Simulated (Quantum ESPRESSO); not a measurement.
## MnS (Rambergite): orders under biaxial strain

Wanted: the trend of the moments of MnS (Rambergite) with biaxial strain.

Calculated with Quantum ESPRESSO 7.5; PBE; plane waves with GBRV 1.5 PBE potentials, no spin-orbit coupling.

The database entry behind the starting cell differs from later determinations by our own check (about 0.3 % short against later determinations), so it need not match the best structure at ambient conditions.

### Step 1. Starting point

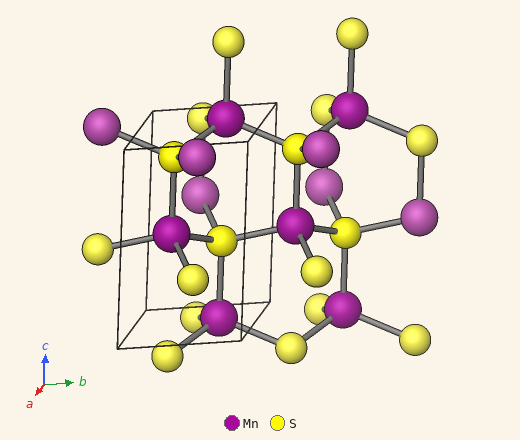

The starting structure, seen slightly off an axis (manganese purple, sulfur yellow). 1×2×1 cells are drawn. Some periodic images of atoms are drawn too.

As a file:

```cif
data_structure
_symmetry_space_group_name_H-M 'P6_3mc'
_symmetry_Int_Tables_number 186
_cell_length_a 3.9760
_cell_length_b 3.9760
_cell_length_c 6.4320
_cell_angle_alpha 90.000
_cell_angle_beta 90.000
_cell_angle_gamma 120.000
_cell_volume 88.06
loop_
_atom_site_label
_atom_site_type_symbol
_atom_site_symmetry_multiplicity
_atom_site_Wyckoff_symbol
_atom_site_fract_x
_atom_site_fract_y
_atom_site_fract_z
_atom_site_occupancy
Mn1 Mn 2 b 0.33333 0.66667 0.00000 1
S1 S 2 b 0.33333 0.66667 0.38500 1
```

The cell comes from the Crystallography Open Database.

### Step 2. Biaxial 0.94, ferro ++

Lengths in the Cartesian xy plane scale by the factor; z is kept. Atoms keep their fractional places. Seeded atoms are those given a starting moment.

ASE passes magmoms on as starting_magnetization. pw.x reads values of 1 or more as Bohr magnetons; where all are smaller, it reads them as fractions of the valence charge.

Contents of pw.py:

```python
from ase import Atoms
from ase.calculators.espresso import Espresso, EspressoProfile

atoms = Atoms(['Mn', 'Mn', 'S', 'S'],
    cell=[[3.73744, 0.0, 0.0],
         [-1.86872, 3.23671799, 0.0],
         [0.0, 0.0, 6.432]],
    scaled_positions=[[0.33333333, 0.66666667, 0.0],
         [0.66666667, 0.33333333, 0.5],
         [0.33333333, 0.66666667, 0.385],
         [0.66666667, 0.33333333, 0.885]],
    pbc=True,
    magmoms=[4.5, 4.5, 0.0, 0.0])
input_data = {
    'control': {'calculation': 'scf', 'prefix': 'pwscf', 'outdir': './tmp', 'disk_io': 'nowf', 'tprnfor': True, 'tstress': True},
    'system': {'ecutwfc': 40.0, 'ecutrho': 280.0, 'nbnd': 34, 'occupations': 'smearing', 'smearing': 'fd', 'degauss': 0.00734986, 'nspin': 2},
    'electrons': {'conv_thr': 8e-09, 'electron_maxstep': 150, 'mixing_beta': 0.3},
}
atoms.calc = Espresso(
    profile=EspressoProfile(command='mpirun -n 2 pw.x -nk 2', pseudo_dir='pseudo'),
    pseudopotentials={'Mn': 'mn_pbe_v1.5.uspp.F.UPF', 'S': 's_pbe_v1.4.uspp.F.UPF'},
    input_data=input_data,
    kpts=(6, 6, 6),
    koffset=(0, 0, 0))
energy = atoms.get_potential_energy(force_consistent=True)
print(f'free energy: {energy:.6f} eV')
print('site moments (muB):', atoms.get_magnetic_moments().round(3))
```

Contents of espresso.pwi:

```
&CONTROL
   calculation      = 'scf'
   tstress          = .true.
   tprnfor          = .true.
   outdir           = './tmp'
   prefix           = 'pwscf'
   disk_io          = 'nowf'
   pseudo_dir       = 'pseudo'
/
&SYSTEM
   nbnd             = 34
   ecutwfc          = 40.0
   ecutrho          = 280.0
   occupations      = 'smearing'
   degauss          = 0.00734986
   smearing         = 'fd'
   nspin            = 2
   starting_magnetization(1) = 4.5
   starting_magnetization(2) = 0.0
   ntyp             = 2
   nat              = 4
   ibrav            = 0
/
&ELECTRONS
   electron_maxstep = 150
   conv_thr         = 8e-09
   mixing_beta      = 0.3
/
&IONS
/
&CELL
/
&FCP
/
&RISM
/
ATOMIC_SPECIES
Mn  54.938044 mn_pbe_v1.5.uspp.F.UPF
S  32.06 s_pbe_v1.4.uspp.F.UPF

K_POINTS automatic
6 6 6  0 0 0

CELL_PARAMETERS angstrom
3.73744000000000 0.00000000000000 0.00000000000000
-1.86872000000000 3.23671799000000 0.00000000000000
0.00000000000000 0.00000000000000 6.43200000000000

ATOMIC_POSITIONS angstrom
Mn  -0.0000000187 2.1578120041 0.0000000000  
Mn  1.8687200187 1.0789059859 3.2160000000  
S  -0.0000000187 2.1578120041 2.4763200000  
S  1.8687200187 1.0789059859 5.6923200000
```

Launch:

```console
$ OMP_NUM_THREADS=1 python3 pw.py > pw.log
```

The program printed:

```text
free energy: -6404.627949 eV
site moments (muB): [3.776 3.776 0.094 0.094]

--- espresso.pwo ---
Program PWSCF v.7.5 starts

Warning: card &CELL ignored
Warning: card &FCP ignored
Warning: card &RISM ignored

     Message from routine setup:
     using ibrav=0 with symmetry is DISCOURAGED, use correct ibrav instead

     K-points division:     npool     =       2
     Subspace diagonalization in iterative solution of the eigenvalue problem:

     bravais-lattice index     =            0
     lattice parameter (alat)  =       7.0627  a.u.
     unit-cell volume          =     525.0755 (a.u.)^3
     number of atoms/cell      =            4
     number of atomic types    =            2
     number of electrons       =        42.00
     number of Kohn-Sham states=           34
     kinetic-energy cutoff     =      40.0000  Ry
     charge density cutoff     =     280.0000  Ry
     scf convergence threshold =      8.0E-09
     mixing beta               =       0.3000
     number of iterations used =            8  plain     mixing
     Exchange-correlation=  SLA  PW   PBX  PBC
                           (   1   4   3   4   0   0   0)

     celldm(1)=   7.062738  celldm(2)=   0.000000  celldm(3)=   0.000000
     celldm(4)=   0.000000  celldm(5)=   0.000000  celldm(6)=   0.000000

     crystal axes: (cart. coord. in units of alat)
               a(1) = (   1.000000   0.000000   0.000000 )
               a(2) = (  -0.500000   0.866025   0.000000 )
               a(3) = (   0.000000   0.000000   1.720964 )

     reciprocal axes: (cart. coord. in units 2 pi/alat)
               b(1) = (  1.000000  0.577350 -0.000000 )
               b(2) = (  0.000000  1.154701  0.000000 )
               b(3) = (  0.000000 -0.000000  0.581070 )

     PseudoPot. # 1 for Mn read from file:
     mn_pbe_v1.5.uspp.F.UPF
     Pseudo is Ultrasoft + core correction, Zval = 15.0

     PseudoPot. # 2 for S  read from file:
     s_pbe_v1.4.uspp.F.UPF
     Pseudo is Ultrasoft + core correction, Zval =  6.0

     atomic species   valence    mass     pseudopotential
     Mn               15.00    54.93804     Mn( 1.00)
     S                 6.00    32.06000     S ( 1.00)

     Starting magnetic structure
     atomic species   magnetization
     Mn              0.300
     S               0.000

     12 Sym. Ops. (no inversion) found ( 6 have fractional translation)

   Cartesian axes

     site n.     atom                  positions (alat units)
         1        Mn     tau(   1) = (  -0.0000000   0.5773503   0.0000000  )
         2        Mn     tau(   2) = (   0.5000000   0.2886751   0.8604820  )
         3        S      tau(   3) = (  -0.0000000   0.5773503   0.6625712  )
         4        S      tau(   4) = (   0.5000000   0.2886751   1.5230532  )

     number of k points=    28  Fermi-Dirac smearing, width (Ry)=  0.0073
                       cart. coord. in units 2pi/alat
        k(    1) = (   0.0000000   0.0000000   0.0000000), wk =   0.0046296
        k(    2) = (   0.0000000   0.0000000   0.0968449), wk =   0.0092593
        k(    3) = (   0.0000000   0.0000000   0.1936899), wk =   0.0092593
        k(    4) = (   0.0000000   0.0000000  -0.2905348), wk =   0.0046296
        k(    5) = (   0.0000000   0.1924501   0.0000000), wk =   0.0277778
        [... 23 further k-points ...]

     Dense  grid:    41591 G-vectors     FFT dimensions: (  40,  40,  72)

     Smooth grid:    17947 G-vectors     FFT dimensions: (  30,  30,  50)

     Check: negative core charge=   -0.000035
     Generating pointlists ...
     new r_m :   0.2518 (alat units)  1.7781 (a.u.) for type    1
     new r_m :   0.2518 (alat units)  1.7781 (a.u.) for type    2

     Initial potential from superposition of free atoms

     starting charge      40.9998, renormalised to      42.0000
     Starting wfcs are   34 randomized atomic wfcs

     Self-consistent Calculation

     iteration #  1     ecut=    40.00 Ry     beta= 0.30
     Davidson diagonalization with overlap
     ethr =  1.00E-02,  avg # of iterations =  4.6

     total energy              =    -470.32438722 Ry
     estimated scf accuracy    <       1.56125267 Ry

     total magnetization       =     8.29 Bohr mag/cell
     absolute magnetization    =     8.30 Bohr mag/cell

     iteration #  2     ecut=    40.00 Ry     beta= 0.30
     Davidson diagonalization with overlap
     ethr =  3.72E-03,  avg # of iterations =  2.4

     total energy              =    -470.69836419 Ry
     estimated scf accuracy    <       0.14467074 Ry

     total magnetization       =     8.75 Bohr mag/cell
     absolute magnetization    =     8.75 Bohr mag/cell

     [... further iterations left out ...]

     iteration # 12     ecut=    40.00 Ry     beta= 0.30
     Davidson diagonalization with overlap
     ethr =  3.26E-11,  avg # of iterations =  2.6

     total energy              =    -470.73151299 Ry
     estimated scf accuracy    <       0.00000002 Ry

     total magnetization       =     9.13 Bohr mag/cell
     absolute magnetization    =     9.13 Bohr mag/cell

     iteration # 13     ecut=    40.00 Ry     beta= 0.30
     Davidson diagonalization with overlap
     ethr =  3.26E-11,  avg # of iterations =  2.1

     Magnetic moment per site  (integrated on atomic sphere of radius R)
     atom   1 (R=0.252)  charge= 12.7581  magn=  3.7755
     atom   2 (R=0.252)  charge= 12.7581  magn=  3.7755
     atom   3 (R=0.252)  charge=  3.8503  magn=  0.0942
     atom   4 (R=0.252)  charge=  3.8503  magn=  0.0942

     End of self-consistent calculation

     [... lines left out ...]
     the Fermi energy is     8.8453 ev

!    total energy              =    -470.73151300 Ry
     estimated scf accuracy    <          4.8E-10 Ry
     smearing contrib. (-TS)   =      -0.00706613 Ry
     internal energy E=F+TS    =    -470.72444688 Ry

     The total energy is F=E-TS. E is the sum of the following terms:
     one-electron contribution =    -300.49324559 Ry
     hartree contribution      =     163.43900663 Ry
     xc contribution           =     -70.47797922 Ry
     ewald contribution        =    -263.19222870 Ry

     total magnetization       =     9.13 Bohr mag/cell
     absolute magnetization    =     9.13 Bohr mag/cell

     convergence has been achieved in  13 iterations

     Forces acting on atoms (cartesian axes, Ry/au):

     atom    1 type  1   force =     0.00000000    0.00000000    0.03073922
     atom    2 type  1   force =     0.00000000    0.00000000    0.03073922
     atom    3 type  2   force =     0.00000000    0.00000000   -0.03073922
     atom    4 type  2   force =    -0.00000000   -0.00000000   -0.03073922

     Total force =     0.061478     Total SCF correction =     0.000017

     Computing stress (Cartesian axis) and pressure

          total   stress  (Ry/bohr**3)                   (kbar)     P=       84.89
   0.00079337   0.00000000   0.00000000          116.71        0.00        0.00
  -0.00000000   0.00079337   0.00000000           -0.00      116.71        0.00
   0.00000000   0.00000000   0.00014448            0.00        0.00       21.25

=------------------------------------------------------------------------------=
   JOB DONE.
=------------------------------------------------------------------------------=
```

The job ended after 45 s (2 MPI ranks of Arm Neoverse V2, shared host; peak memory 0.41 GiB; 90 s of CPU time).

Spin moment in the atom's sphere by atom:

| atom | spin moment in the atom's sphere (μB) |
| --- | --- |
| Mn1 | 3.78 |
| Mn2 | 3.78 |
| S3 | 0.09 |
| S4 | 0.09 |

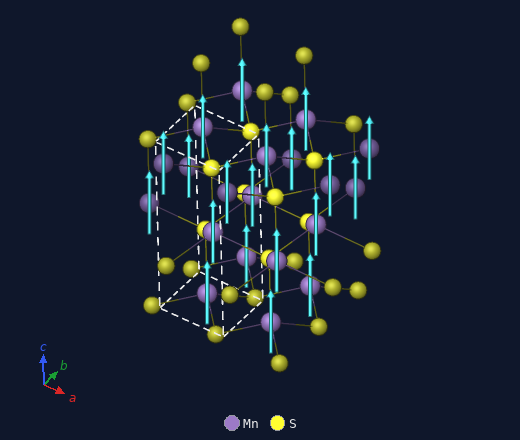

Spin moment in the atom's sphere as arrows, the longest 3.78 μB. Up and down stand for the sign. Arrows give size and sign along the axis of quantisation, drawn up and down the page. 2×2×1 cells are drawn. Some periodic images of atoms are drawn too.

This step gave:

| Quantity | Value |
| --- | --- |
| smearing term TS | 0.09614 eV |
| pressure | 8.489 GPa |
| magnetization | 9.132 μB |
| absolute magnetization | 9.132 μB |
| final state | ferromagnetic |

### Step 3. Biaxial 0.94, antiferro +-

Edit pw.py of step 2 so:

```diff
@@ -12,6 +12,6 @@
     pbc=True,
-    magmoms=[4.5, 4.5, 0.0, 0.0])
+    magmoms=[4.5, -4.5, 0.0, 0.0])
 input_data = {
     'control': {'calculation': 'scf', 'prefix': 'pwscf', 'outdir': './tmp', 'disk_io': 'nowf', 'tprnfor': True, 'tstress': True},
-    'system': {'ecutwfc': 40.0, 'ecutrho': 280.0, 'nbnd': 34, 'occupations': 'smearing', 'smearing': 'fd', 'degauss': 0.00734986, 'nspin': 2},
+    'system': {'ecutwfc': 40.0, 'ecutrho': 280.0, 'nbnd': 30, 'occupations': 'smearing', 'smearing': 'fd', 'degauss': 0.00734986, 'nspin': 2},
     'electrons': {'conv_thr': 8e-09, 'electron_maxstep': 150, 'mixing_beta': 0.3},
```

Launch:

```console
$ OMP_NUM_THREADS=1 python3 pw.py > pw.log
```

The program printed:

```text
     [... lines left out ...]
free energy: -6405.001259 eV
site moments (muB): [ 3.736 -3.736 -0.055  0.055]
--- espresso.pwo ---
Program PWSCF v.7.5 starts
     [... lines left out ...]
     number of atoms/cell      =            4
     [... lines left out ...]
     number of electrons       =        42.00
     number of Kohn-Sham states=           30
     kinetic-energy cutoff     =      40.0000  Ry
     charge density cutoff     =     280.0000  Ry
     scf convergence threshold =      8.0E-09
     [... lines left out ...]
      6 Sym. Ops. (no inversion) found
     [... lines left out ...]
     number of k points=    34  Fermi-Dirac smearing, width (Ry)=  0.0073
     [... lines left out ...]
     iteration # 13     ecut=    40.00 Ry     beta= 0.30
     [... lines left out ...]
     Magnetic moment per site  (integrated on atomic sphere of radius R)
     atom   1 (R=0.252)  charge= 12.7638  magn=  3.7359
     atom   2 (R=0.252)  charge= 12.7639  magn= -3.7359
     atom   3 (R=0.252)  charge=  3.8490  magn= -0.0546
     atom   4 (R=0.252)  charge=  3.8490  magn=  0.0546
     [... lines left out ...]
     the Fermi energy is     8.9187 ev
!    total energy              =    -470.75895082 Ry
     estimated scf accuracy    <          3.8E-09 Ry
     smearing contrib. (-TS)   =      -0.00388843 Ry
     [... lines left out ...]
     total magnetization       =     0.00 Bohr mag/cell
     absolute magnetization    =     8.78 Bohr mag/cell
     convergence has been achieved in  13 iterations
     [... lines left out ...]
     Total force =     0.092161     Total SCF correction =     0.000055
     [... lines left out ...]
          total   stress  (Ry/bohr**3)                   (kbar)     P=       70.32
     [... lines left out ...]
```

It took 51 s on 2 MPI ranks; peak memory 0.42 GiB; 1.7 min of CPU time.

Spin moment in the atom's sphere by atom:

| atom | spin moment in the atom's sphere (μB) |
| --- | --- |
| Mn1 | 3.74 |
| Mn2 | -3.74 |
| S3 | -0.05 |
| S4 | 0.05 |

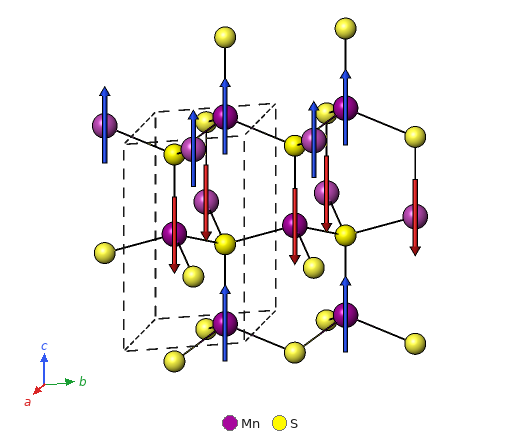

Spin moment in the atom's sphere as arrows, the longest 3.74 μB. Up and down stand for the sign. Arrows give size and sign along the axis of quantisation, drawn up and down the page. The two directions have two colours. 1×2×1 cells are drawn. Some periodic images of atoms are drawn too.

Read from the output:

| Property | Result |
| --- | --- |
| smearing term TS | 0.05290 eV |
| pressure | 7.032 GPa |
| magnetization | 0 μB |
| absolute magnetization | 8.777 μB |
| final state | antiferromagnetic |

### Step 4. Biaxial 0.94, no spin polarisation

Edit pw.py of step 3 so:

```diff
@@ -11,7 +11,6 @@
          [0.66666667, 0.33333333, 0.885]],
-    pbc=True,
-    magmoms=[4.5, -4.5, 0.0, 0.0])
+    pbc=True)
 input_data = {
     'control': {'calculation': 'scf', 'prefix': 'pwscf', 'outdir': './tmp', 'disk_io': 'nowf', 'tprnfor': True, 'tstress': True},
-    'system': {'ecutwfc': 40.0, 'ecutrho': 280.0, 'nbnd': 30, 'occupations': 'smearing', 'smearing': 'fd', 'degauss': 0.00734986, 'nspin': 2},
+    'system': {'ecutwfc': 40.0, 'ecutrho': 280.0, 'nbnd': 30, 'occupations': 'smearing', 'smearing': 'fd', 'degauss': 0.00734986},
     'electrons': {'conv_thr': 8e-09, 'electron_maxstep': 150, 'mixing_beta': 0.3},
@@ -26,2 +25 @@
 print(f'free energy: {energy:.6f} eV')
-print('site moments (muB):', atoms.get_magnetic_moments().round(3))
```

Launch:

```console
$ OMP_NUM_THREADS=1 python3 pw.py > pw.log
```

The program printed:

```text
     [... lines left out ...]
free energy: -6402.845924 eV
--- espresso.pwo ---
Program PWSCF v.7.5 starts
     [... lines left out ...]
     number of atoms/cell      =            4
     [... lines left out ...]
     number of electrons       =        42.00
     number of Kohn-Sham states=           30
     kinetic-energy cutoff     =      40.0000  Ry
     charge density cutoff     =     280.0000  Ry
     scf convergence threshold =      8.0E-09
     [... lines left out ...]
     12 Sym. Ops. (no inversion) found ( 6 have fractional translation)
     [... lines left out ...]
     number of k points=    28  Fermi-Dirac smearing, width (Ry)=  0.0073
     [... lines left out ...]
     iteration # 12     ecut=    40.00 Ry     beta= 0.30
     [... lines left out ...]
     the Fermi energy is     8.2225 ev
!    total energy              =    -470.60053656 Ry
     estimated scf accuracy    <          2.4E-09 Ry
     smearing contrib. (-TS)   =      -0.01591403 Ry
     [... lines left out ...]
     convergence has been achieved in  12 iterations
     [... lines left out ...]
     Total force =     0.031389     Total SCF correction =     0.000016
     [... lines left out ...]
          total   stress  (Ry/bohr**3)                   (kbar)     P=     -165.84
     [... lines left out ...]
```

The job ended after 21 s (2 MPI ranks; peak memory 0.36 GiB).

Read from the output:

```
smearing term TS : 0.2165 eV
pressure         : -16.58 GPa
final state      : non-magnetic (no spin polarisation)
```

(Continued in part 2 of 2.)

[Logs and program files are shortened in this print: banners, set-up blocks, solver, clock and traceback lines can be left out without a mark of their own.]

[Logs are printed without paths, hosts, clocks, repeated set-up lines and the standing remarks that a program may print on its own settings, such as how far it seeks lower states.]

[Hosts, paths, dates, database ids (printed as entryN), source tags and the programs' standing remarks are cut or masked in the printed files.]

[Where a cell is said to come from a database of computed structures, the database is the Materials Project.]
